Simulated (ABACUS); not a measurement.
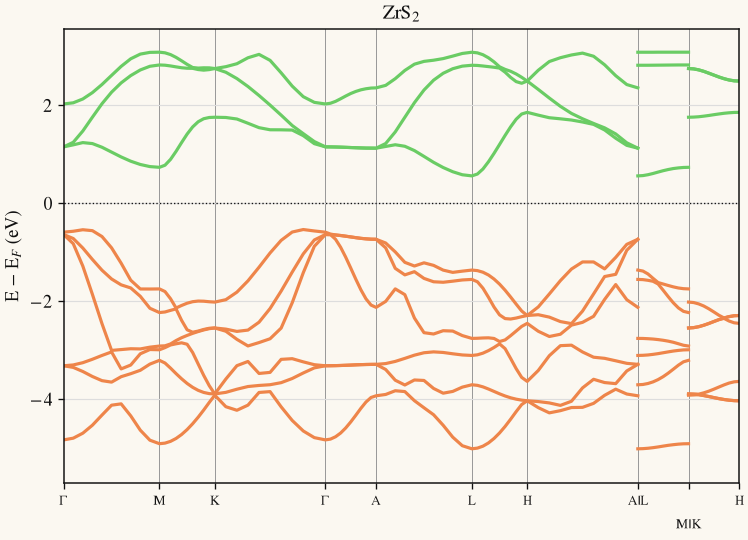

Band structure. Energies are counted from the Fermi level.

Structure: CdI2-type ZrS2, space group P-3m1, 3 atoms in the cell; a = 3.691 Å, c = 6.041 Å (hexagonal axes).

ABACUS; revTPSS, SG15 ONCV 1.2 PBE, no spin polarisation, no spin-orbit coupling, 1034 eV cutoff, Fermi-Dirac smearing of 0.05 eV.

**Metal, semiconductor or insulator, and what is the gap?**

The material is gapped. The gap along this path is 1.10 eV and indirect, from the valence-band top between K and Γ to the conduction-band bottom at L; the smallest direct gap is 1.74 eV, at Γ. At Γ the top valence band lies only 0.05 eV lower.

**How much do the top valence band and the lowest conduction band disperse along the path?**

The top valence band spans 1.8 eV and the lowest conduction band 1.3 eV.

**What are the direct gaps at L, M and A?**

The direct gaps are 1.92 eV at L, 2.48 eV at M and 1.86 eV at A.

The density is read from an earlier self-consistent run, whose mesh may be coarse. The potentials were made for another functional. LDA, GGA and most meta-GGA functionals understate gaps. The cell is a database's computed one.

The ABACUS run behind this (3 atoms in its input, one SCF iteration) took 2.3 min of wall time on 4 MPI ranks of AMD EPYC 9R45 (Zen 5). The command was `OMP_NUM_THREADS=1 mpirun -np 4 abacus > log`. The host was shared, so the time is rough.
